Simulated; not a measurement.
# InCo3N: a scan of the volume, part 3 of 3

Aim, for InCo3N: follow energy and moments against volume.

DFT PBE, scalar-relativistic, plane waves, PAW. Earlier steps stand in the parts before.

### 8 V/V0 = 1.1, start: ferromagnetic

File input.yaml:

```yaml
crystal:
  lattice:
    - [3.9506406716, 0.0, 0.0]
    - [0.0, 3.9506406716, 0.0]
    - [0.0, 0.0, 3.9506406716]
  atoms:
    - { symbol: In, position: [0.0, 0.0, 0.0] }
    - { symbol: Co, position: [0.5, 0.5, 0.0], spin: 3.0 }
    - { symbol: Co, position: [0.5, 0.0, 0.5], spin: 3.0 }
    - { symbol: Co, position: [0.0, 0.5, 0.5], spin: 3.0 }
    - { symbol: "N", position: [0.5, 0.5, 0.5] }
basis:
  ecutwfc: 420
kpoints:
  mp_grid: { grid: [10, 10, 10] }
hamiltonian:
  xc: pbe
scf:
  occupations: { method: gaussian, width: 0.1 }
  lower_state_search: "off"
output:
  forces: true
  stress: true
  eigenvalues: true
  populations: true
magnetization:
  spin_polarized: true
```

The run is started by

```sh
$ dft run input.yaml --threads 1 --pin off --max-ram 2560MiB --backend cpu --events-out ev --progress --plain --runs-dir out
```

Standard output:

```text
Warning: RAYON_NUM_THREADS=1 ignored (pool sized by the plan → 1); use --threads N
Engine: dft, aarch64-unknown-linux-gnu
Pseudopotentials: kind: paw
Pseudopotential: In, paw, valence charge 13, recommended cutoff 420 eV (normal), In.paw
Pseudopotential: Co, paw, valence charge 17, recommended cutoff 420 eV (normal), Co.paw
Pseudopotential: N, paw, valence charge 5, recommended cutoff 420 eV (normal), N.paw
Functional definition: PBE
  parameter kappa = 0.804
  parameter beta = 0.06672455060314922
  exchange = pbe_x(kappa = kappa, mu = beta*pi^2/3)
  correlation = pbe_c(beta = beta)
Crystal: 5 atoms, lattice volume = 61.660 Å³
Basis set: ecut = 420 eV, 1213 PW (Γ), exchange–correlation on 54×54×54 points (8 copies of the dense FFT grid, shifted against one another)
Bands: 47, of which v1, the nominal top of the filled ones, is band 35 counted from 1 (34 counted from 0)
Symmetry: 48 space group operations
Space group: Pm-3m (ITA 221), of the structure as read, at distance tolerance 4.0e-5 Å
Magnetic group: BNS 221.92 (UNI 1594), of the structure as read, at distance tolerance 4.0e-5 Å
k-points: 56 of 1000
Non-local potential: In, projectors of the file, l = 0: 2, l = 1: 2, l = 2: 2, l = 3: 2
Non-local potential: Co, projectors of the file, l = 0: 3, l = 1: 2, l = 2: 3, l = 3: 1
Non-local potential: N, projectors of the file, l = 0: 2, l = 1: 2, l = 2: 1
PAW form: soft (Blöchl's): semilocal exchange-correlation on the pseudo side does not see the compensation charge
PAW one-centre angular grid: In, 590 points (default); XC on 64 Gauss nodes
PAW one-centre angular grid: Co, 590 points (default); XC on 64 Gauss nodes
PAW one-centre angular grid: N, 110 points (default); XC on 64 Gauss nodes
Initial density: superposition of atomic densities (chi_scale 0.1, normalization cell, long waves kept (reshape's long-wave potential 0.01 eV rms))
Starting moments: Σ|m| = 9 μB on 3 of 5 sites
Initial wavefunctions: pseudopotential atomic-orbital guess
Functional: x = pbe(κ = 0.804, μ = 0.2195149727645171), c = pbe(β = 0.06672455060314922)
SCF iter   1: F=—  HF=-21360.784044 eV  |F-HF|=—  |Δ(HF+E_count)|=         —  Δρ=2.31e-1 (↑7.36e-2 ↓2.31e-1)  dr2=1.47e1  dr2_m=1.21e1  M=3.644 μB ∫|m|=4.382 μB  β_m=0.30  ethr=3.10e-3  ⟨swp⟩=5.9  Hψ=18000  notcnv=0  defer=58
preconditioner: auto → Kerker (q_TF=auto, 2.780 Å⁻¹)  [metal: Δε(μ)=0.012 eV  Ē_g=12.053 eV  σ=0.100 eV  W_gap=0.07  n_scr=26 (ndim 8)  ℏωp=31.7 eV  f_vac=0.000  D(μ)=4.06/eV (n_scr^D=32)]
spin=Collinear: Kerker preconditioning applied to the charge; magnetization (m = ρ↑ − ρ↓) channel mixes plain (no charge-response kernel on spin).
SCF iter   2: F=—  HF=-21358.849690 eV  |F-HF|=—  |Δ(HF+E_count)|=    1.93e0  Δρ=1.29e-1 (↑1.29e-1 ↓1.14e-1)  dr2=5.66e-1  dr2_m=8.08e0  M=4.395 μB ∫|m|=5.198 μB  β_m=0.30  ethr=3.10e-3  ⟨swp⟩=2.9  Hψ=11308  notcnv=0  defer=556
Mixer restart at iter 2: flushing history
spin-set hold released at iteration 2 (the charge has settled, or the pull on large starting moments outlasts its swing): the magnetisation degrees of freedom join the quasi-Newton model from the next iteration; the mixer history was flushed
SCF iter   3: F=—  HF=-21359.344020 eV  |F-HF|=—  |Δ(HF+E_count)|=   4.94e-1  Δρ=1.06e-1 (↑9.96e-2 ↓1.06e-1)  dr2=5.42e-1  dr2_m=5.82e0  M=3.916 μB ∫|m|=4.745 μB  β_m=0.48  ethr=8.21e-4  ⟨swp⟩=2.2  Hψ=7306  notcnv=0  defer=507
SCF iter   4: F=—  HF=-21361.102077 eV  |F-HF|=—  |Δ(HF+E_count)|=    1.76e0  Δρ=7.73e-2 (↑7.73e-2 ↓4.91e-2)  dr2=5.62e0  dr2_m=1.17e-1  M=3.363 μB ∫|m|=3.958 μB  β_m=0.45  ethr=7.86e-4  ⟨swp⟩=3.1  Hψ=10464  notcnv=0  defer=507
SCF iter   5: F=—  HF=-21360.228056 eV  |F-HF|=—  |Δ(HF+E_count)|=   8.74e-1  Δρ=2.78e-2 (↑1.15e-2 ↓2.78e-2)  dr2=2.58e-1  dr2_m=1.48e-1  M=2.969 μB ∫|m|=3.419 μB  β_m=0.73  ethr=7.86e-4  ⟨swp⟩=2.8  Hψ=11274  notcnv=0  defer=568
SCF iter   6: F=—  HF=-21360.235281 eV  |F-HF|=—  |Δ(HF+E_count)|=   7.22e-3  Δρ=6.11e-3 (↑6.11e-3 ↓1.71e-3)  dr2=1.70e-2  dr2_m=4.69e-3  M=3.098 μB ∫|m|=3.559 μB  β_m=0.77  ethr=3.74e-4  ⟨swp⟩=2.0  Hψ=6658  notcnv=0  defer=543
SCF iter   7: F=—  HF=-21360.234251 eV  |F-HF|=—  |Δ(HF+E_count)|=   1.03e-3  Δρ=1.82e-3 (↑7.38e-4 ↓1.82e-3)  dr2=1.44e-3  dr2_m=7.25e-4  M=3.087 μB ∫|m|=3.513 μB  β_m=0.85  ethr=2.47e-5  ⟨swp⟩=2.2  Hψ=8894  notcnv=0  defer=541
SCF iter   8: F=—  HF=-21360.234538 eV  |F-HF|=—  |Δ(HF+E_count)|=   2.86e-4  Δρ=1.01e-3 (↑5.71e-4 ↓1.01e-3)  dr2=1.08e-3  dr2_m=3.82e-5  M=3.081 μB ∫|m|=3.494 μB  β_m=0.92  ethr=2.09e-6  ⟨swp⟩=2.3  Hψ=6882  notcnv=0  defer=541
SCF iter   9: F=—  HF=-21360.234408 eV  |F-HF|=—  |Δ(HF+E_count)|=   1.30e-4  Δρ=9.83e-5 (↑9.83e-5 ↓8.48e-5)  dr2=3.03e-5  dr2_m=6.95e-7  M=3.082 μB ∫|m|=3.491 μB  β_m=0.83  ethr=1.56e-6  ⟨swp⟩=1.7  Hψ=5662  notcnv=0  defer=541
SCF iter  10: F=—  HF=-21360.234091 eV  |F-HF|=—  |Δ(HF+E_count)|=   3.16e-4  Δρ=1.19e-4 (↑7.67e-5 ↓1.19e-4)  dr2=1.28e-5  dr2_m=2.72e-7  M=3.082 μB ∫|m|=3.491 μB  β_m=0.92  ethr=4.38e-8  ⟨swp⟩=2.0  Hψ=7633  notcnv=0  defer=541
SCF iter  11: F=—  HF=-21360.234090 eV  |F-HF|=—  |Δ(HF+E_count)|=   9.91e-7  Δρ=2.40e-5 (↑1.03e-5 ↓2.40e-5)  dr2=5.13e-7  dr2_m=5.52e-8  M=3.082 μB ∫|m|=3.491 μB  β_m=0.95  ethr=1.85e-8  ⟨swp⟩=2.0  Hψ=5875  notcnv=0  defer=541
SCF iter  12: F=—  HF=-21360.234090 eV  |F-HF|=—  |Δ(HF+E_count)|=   4.01e-8  Δρ=2.60e-5 (↑2.60e-5 ↓2.52e-5)  dr2=1.07e-6  dr2_m=3.15e-10  M=3.082 μB ∫|m|=3.491 μB  β_m=0.95  ethr=1.45e-10  ⟨swp⟩=10.1  Hψ=25120  notcnv=0
SCF iter  13: F=-21360.234090 eV  HF=-21360.234090 eV  |F-HF|=3.21e-9  |Δ(HF+E_count)|=   1.44e-7  Δρ=2.50e-6 (↑2.50e-6 ↓1.93e-6)  dr2=6.21e-9  dr2_m=4.76e-10  M=3.082 μB ∫|m|=3.491 μB  ethr=1.45e-10  ⟨swp⟩=3.0  Hψ=16655  notcnv=0
SCF 1 converged in 13 iterations: F = -21360.234090 eV  dr2 = 6.21e-9
SCF converged after 13 iterations
Magnetization: 3.0820 μB (36.0410 up, 32.9590 down)
Absolute magnetization: 3.4910 μB (∫|ρ↑−ρ↓|, with the PAW one-centre terms)
Spin contamination: 0.0544 ħ² per cell (⟨S²⟩ above its minimum at these occupations)
Per-site moments (μB) at R_I (Å): [(-0.043162697691331575, 1.1523289836793913), (1.0003753977500482, 0.8148196385175), (1.000375397750048, 0.8148196385175), (1.0003753977500474, 0.8148196385175), (0.11217899242399512, 0.8148196385175)]
Free energy (F): -21360.234090 eV
Harris-Foulkes:  -21360.234090 eV  (|F-HF|=3.21e-9)
Internal energy: -21360.222344 eV  (E = F + TS)
E sigma→0 (E₀):  -21360.228217 eV
Entropy (-TS):   -0.011747 eV (-2.349 meV/atom)
Fermi energy:    15.681904 eV
--- Per-component energies (eV) ---
  E_band       = -807.253709
  E_kinetic    = 1725.505397
  E_local      = -10823.863550  (includes V_loc(G=0)·N_el)
  E_nonlocal   = 1793.091542
  E_hartree    = 4542.980955
  E_xc         = -747.360665
  E_vxc        = -784.822251  (∫ρ·V_xc dr)
  E_paw        = -8836.647016  (= ΣΔE_a)
  E_vpaw       = -1803.118020  (= ΣTr[D̂ρ^β])
  E_aug_tail   = 0.000377  (compensation charges beyond the density's cutoff)
  E_ewald      = -9013.929384
  E_smearing   = -0.011747  (= −TS)
  E_closure    = 0.000000  (closes the sum)
  Σ components = -21360.234090   (vs F -21360.234090, Δ=0.00e0)
--- Forces (eV/Å), atoms counted from 1 ---
  atom   1  In    -0.00000000     0.00000000     0.00000000
  atom   2  Co    -0.00000000    -0.00000000     0.00000000
  atom   3  Co    -0.00000000    -0.00000000     0.00000000
  atom   4  Co     0.00000000     0.00000000    -0.00000000
  atom   5  N      0.00000000     0.00000000     0.00000000
  max |Σ_I F_I| component: 1.35e-28 eV/Å
--- Stress (GPa, compression-positive) ---
      -12.854736       0.000000       0.000000
        0.000000     -12.854736      -0.000000
        0.000000       0.000000     -12.854736
  P = ⅓ Tr σ = -12.8547 GPa (-128.547 kbar)
--- Band table (eV; the first three rows and the last of 112) ---
  k-point 0 ↑: bands = ["-79.8389", "-79.8268", "-79.8268", "-43.6018", "-43.6018", "-43.6018", "-42.9010", "-42.9010", "-42.9010", "-42.8936", "-42.8936", "-42.8936", "-1.1206", "1.1248", "1.1248", "1.1922", "1.1922", "1.1922", "7.2787", "10.6733", "10.6733", "10.6733", "12.2756", "12.2756", "12.2756", "12.7540", "12.7540", "14.1340", "14.1340", "14.4108", "14.4108", "14.4108", "14.5909", "14.5909", "14.5909", "14.9334", "16.4783", "18.0147", "18.0147", "18.0147", "20.6959", "20.6959", "23.7412", "25.6519", "25.6519", "25.6519", "29.5080"]
  k-point 1 ↑: bands = ["-79.8386", "-79.8270", "-79.8268", "-43.6017", "-43.6017", "-43.6017", "-42.9012", "-42.9009", "-42.9009", "-42.8938", "-42.8938", "-42.8937", "-1.0849", "1.1269", "1.1349", "1.1912", "1.1912", "1.1929", "7.3184", "10.4456", "10.6254", "10.6254", "12.2827", "12.3255", "12.3255", "12.7118", "12.8036", "14.1327", "14.1563", "14.3661", "14.3661", "14.3987", "14.5910", "14.5975", "14.5975", "14.9002", "16.5251", "17.6375", "18.1528", "18.1528", "20.7288", "21.1889", "24.1271", "25.2096", "25.3834", "25.3834", "29.0298"]
  k-point 2 ↑: bands = ["-79.8379", "-79.8278", "-79.8268", "-43.6015", "-43.6015", "-43.6015", "-42.9018", "-42.9005", "-42.9005", "-42.8945", "-42.8945", "-42.8938", "-0.9886", "1.1324", "1.1611", "1.1886", "1.1886", "1.1948", "7.4026", "10.0057", "10.5134", "10.5134", "12.3015", "12.4342", "12.4342", "12.4973", "12.9454", "14.0787", "14.1279", "14.2686", "14.2686", "14.3667", "14.5912", "14.6185", "14.6185", "14.8031", "16.6704", "17.1159", "18.5156", "18.5156", "20.8337", "22.1027", "24.2747", "24.7544", "24.7544", "25.2395", "28.5646"]
  k-point 55 ↓: bands = ["-78.5920", "-78.5920", "-78.5920", "-42.3612", "-42.2633", "-42.2633", "-41.7664", "-41.7664", "-41.7664", "-41.7100", "-41.7100", "-41.7100", "0.2663", "1.0975", "1.0975", "1.0975", "1.2731", "1.2731", "8.5689", "8.5689", "8.5689", "10.0960", "13.3065", "13.3065", "13.3065", "14.0811", "14.0811", "14.0811", "14.5712", "14.5712", "14.5712", "15.3029", "15.3029", "16.0604", "16.0604", "16.0604", "17.2435", "17.2435", "17.2435", "17.5667", "23.0583", "23.0583", "23.0583", "24.1297", "31.1119", "31.1119", "31.1119"]
--- Löwdin populations: 5 sites ---
  site symbol       q [e]    m [muB]
     0     In     13.6519    -0.1107
     1     Co     16.3780     1.0317
     2     Co     16.3780     1.0317
     3     Co     16.3780     1.0317
     4      N      5.8301     0.1635
  spilling = 0.005563 (of n_electrons = 69.000000)
```

Run time: 34 s. Hardware: 1 thread of Arm Neoverse V2, shared host; peak memory 0.49 GiB.

Result: -4272.0456 eV/atom at zero smearing, pressure -12.85 GPa and no gap on the mesh. Site moments in spheres: Co +1.00 (×3), N +0.11 μB; cell moment 3.08 μB.

### 9 V/V0 = 1.18, start: ferromagnetic

Changes to input.yaml since step 8:

```diff
@@ -2,5 +2,5 @@
   lattice:
-    - [3.9506406716, 0.0, 0.0]
-    - [0.0, 3.9506406716, 0.0]
-    - [0.0, 0.0, 3.9506406716]
+    - [4.0441814968, 0.0, 0.0]
+    - [0.0, 4.0441814968, 0.0]
+    - [0.0, 0.0, 4.0441814968]
   atoms:
```

The run is started by

```sh
$ dft run input.yaml --threads 1 --pin off --max-ram 2560MiB --backend cpu --events-out ev --progress --plain --runs-dir out
```

Standard output:

```text
[... 46 lines left out ...]
SCF 1 converged in 13 iterations: F = -21359.756681 eV  dr2 = 1.44e-9
SCF converged after 13 iterations
Magnetization: 3.2057 μB (36.1029 up, 32.8971 down)
Absolute magnetization: 3.6789 μB (∫|ρ↑−ρ↓|, with the PAW one-centre terms)
Spin contamination: 0.0664 ħ² per cell (⟨S²⟩ above its minimum at these occupations)
Per-site moments (μB) at R_I (Å): [(-0.051305189649476106, 1.1796131163037824), (1.0555753882244705, 0.8341124337150001), (1.0555753882244714, 0.8341124337150001), (1.0555753882244692, 0.8341124337150001), (0.11096393766488633, 0.8341124337150001)]
Free energy (F): -21359.756681 eV
Harris-Foulkes:  -21359.756681 eV  (|F-HF|=1.34e-9)
Internal energy: -21359.744663 eV  (E = F + TS)
E sigma→0 (E₀):  -21359.750672 eV
Entropy (-TS):   -0.012018 eV (-2.404 meV/atom)
Fermi energy:    14.370952 eV
--- Per-component energies (eV) ---
  E_band       = -890.032248
  E_kinetic    = 1717.477231
  E_local      = -11151.951309  (includes V_loc(G=0)·N_el)
  E_nonlocal   = 1794.027196
  E_hartree    = 4666.773572
  E_xc         = -744.254104
  E_vxc        = -780.562976  (∫ρ·V_xc dr)
  E_paw        = -8836.377929  (= ΣΔE_a)
  E_vpaw       = -1802.565660  (= ΣTr[D̂ρ^β])
  E_aug_tail   = 0.000313  (compensation charges beyond the density's cutoff)
  E_ewald      = -8805.439633
  E_smearing   = -0.012018  (= −TS)
  E_closure    = -0.000000  (closes the sum)
  Σ components = -21359.756681   (vs F -21359.756681, Δ=0.00e0)
--- Forces (eV/Å), atoms counted from 1 ---
  atom   1  In    -0.00000000    -0.00000000    -0.00000000
  atom   2  Co     0.00000000    -0.00000000     0.00000000
  atom   3  Co    -0.00000000    -0.00000000    -0.00000000
  atom   4  Co     0.00000000     0.00000000     0.00000000
  atom   5  N      0.00000000    -0.00000000     0.00000000
  max |Σ_I F_I| component: 1.86e-28 eV/Å
--- Stress (GPa, compression-positive) ---
      -20.648987       0.000000       0.000000
        0.000000     -20.648987      -0.000000
        0.000000       0.000000     -20.648987
  P = ⅓ Tr σ = -20.6490 GPa (-206.490 kbar)
--- Band table (eV; the first three rows and the last of 112) ---
  k-point 0 ↑: bands = ["-81.1314", "-81.1229", "-81.1229", "-44.8699", "-44.8699", "-44.8699", "-44.2017", "-44.2017", "-44.2017", "-44.1960", "-44.1960", "-44.1960", "-1.9147", "-0.1341", "-0.1341", "-0.0831", "-0.0831", "-0.0831", "6.3506", "9.6701", "9.6701", "9.6701", "11.1626", "11.1626", "11.1626", "11.5910", "11.5910", "12.8499", "12.8499", "13.1130", "13.1130", "13.1130", "13.2138", "13.2138", "13.2138", "13.5432", "14.8496", "16.5999", "16.5999", "16.5999", "18.9678", "18.9678", "21.4443", "23.9625", "23.9625", "23.9625", "27.5895"]
  k-point 1 ↑: bands = ["-81.1312", "-81.1231", "-81.1229", "-44.8698", "-44.8698", "-44.8698", "-44.2018", "-44.2016", "-44.2016", "-44.1962", "-44.1962", "-44.1961", "-1.8839", "-0.1326", "-0.1262", "-0.0840", "-0.0840", "-0.0826", "6.3875", "9.4560", "9.6257", "9.6257", "11.1693", "11.2096", "11.2096", "11.5553", "11.6368", "12.8490", "12.8734", "13.0741", "13.0741", "13.1026", "13.2139", "13.2216", "13.2216", "13.5141", "14.9029", "16.1827", "16.7231", "16.7231", "19.0027", "19.4455", "21.8540", "23.5137", "23.6884", "23.6884", "27.0684"]
  k-point 2 ↑: bands = ["-81.1307", "-81.1236", "-81.1229", "-44.8697", "-44.8697", "-44.8697", "-44.2021", "-44.2012", "-44.2012", "-44.1966", "-44.1966", "-44.1961", "-1.8010", "-0.1286", "-0.1057", "-0.0865", "-0.0865", "-0.0812", "6.4667", "9.0451", "9.5223", "9.5223", "11.1873", "11.3129", "11.3129", "11.3640", "11.7673", "12.8044", "12.8451", "12.9874", "12.9874", "13.0748", "13.2140", "13.2462", "13.2462", "13.4291", "15.0563", "15.6067", "17.0484", "17.0484", "19.1131", "20.2784", "22.5794", "23.0207", "23.0546", "23.0546", "26.5777"]
  k-point 55 ↓: bands = ["-79.8308", "-79.8308", "-79.8308", "-43.5545", "-43.4819", "-43.4819", "-43.0066", "-43.0066", "-43.0066", "-42.9642", "-42.9642", "-42.9642", "-0.7112", "-0.1619", "-0.1619", "-0.1619", "-0.0242", "-0.0242", "7.7314", "7.7314", "7.7314", "9.0244", "12.1771", "12.1771", "12.1771", "12.8899", "12.8899", "12.8899", "13.4053", "13.4053", "13.4053", "14.0124", "14.0124", "14.7428", "14.7428", "14.7428", "15.7760", "15.7760", "15.7760", "15.9383", "21.2137", "21.2137", "21.2137", "22.3514", "29.3048", "29.3048", "29.3048"]
--- Löwdin populations: 5 sites ---
  site symbol       q [e]    m [muB]
     0     In     13.6611    -0.1386
     1     Co     16.3642     1.0856
     2     Co     16.3642     1.0856
     3     Co     16.3642     1.0856
     4      N      5.8593     0.1601
  spilling = 0.005607 (of n_electrons = 69.000000)
```

Run time: 32 s. Hardware: 1 thread of Arm Neoverse V2, shared host; peak memory 0.51 GiB.

Read-out: -4271.9501 eV/atom at zero smearing, pressure -20.65 GPa and no gap on the mesh. Site moments in spheres: In -0.05, Co +1.06 (×3), N +0.11 μB; cell moment 3.21 μB.

### 10 The sweep of the volume side by side

The cell is scaled evenly at fixed fractional positions; V0 is the volume of the base cell. Start: ferromagnetic. The moments by site are integrated in spheres around the atoms, sized by the neighbour distance.

| V/V0 | energy above the lowest (meV/atom) | pressure (GPa) | cell moment (μB) | site moments (μB) |
| --- | --- | --- | --- | --- |
| 0.80 | 498 | 82.5 | 1.72 | Co +0.53 (×3), N +0.07 |
| 0.86 | 227 | 48.6 | 2.10 | Co +0.65 (×3), N +0.09 |
| 0.92 | 75.4 | 24.9 | 2.47 | Co +0.78 (×3), N +0.10 |
| 0.96 | 22.7 | 13.0 | 2.68 | Co +0.85 (×3), N +0.11 |
| 1.00 | 0.00 | 3.5 | 2.82 | Co +0.90 (×3), N +0.11 |
| 1.04 | 1.40 | -4.2 | 2.94 | Co +0.94 (×3), N +0.11 |
| 1.10 | 38.1 | -12.9 | 3.08 | Co +1.00 (×3), N +0.11 |
| 1.18 | 134 | -20.6 | 3.21 | In -0.05, Co +1.06 (×3), N +0.11 |

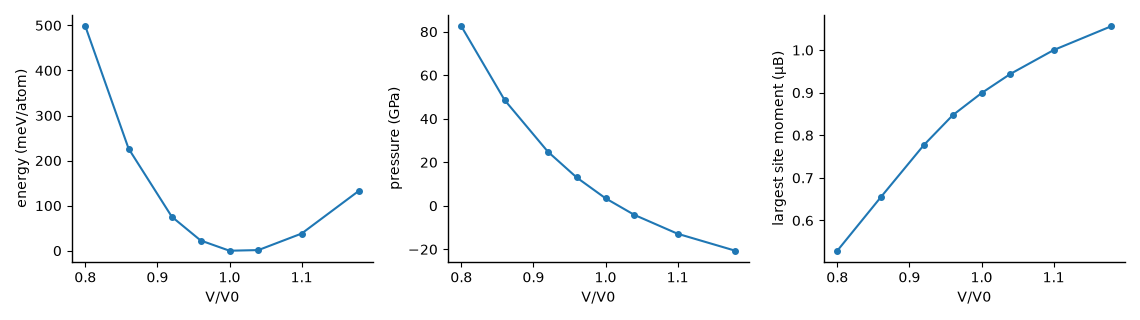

Energy above the lowest point and pressure, with the largest site moment against volume.

### 11 Outcome

The summary covers parts 1 to 3.

| quantity | value |
| --- | --- |
| lowest point, start “ferromagnetic” | V/V0 = 1.00 |

What this shows: For the start “ferromagnetic” the lowest point lies at V/V0 = 1.00. The pressure passes through zero near V/V0 = 1.018, about 11.41 Å³/atom. The largest site moment goes from 0.53 μB at the smallest volume to 1.06 μB at the largest, growing as the bands narrow.
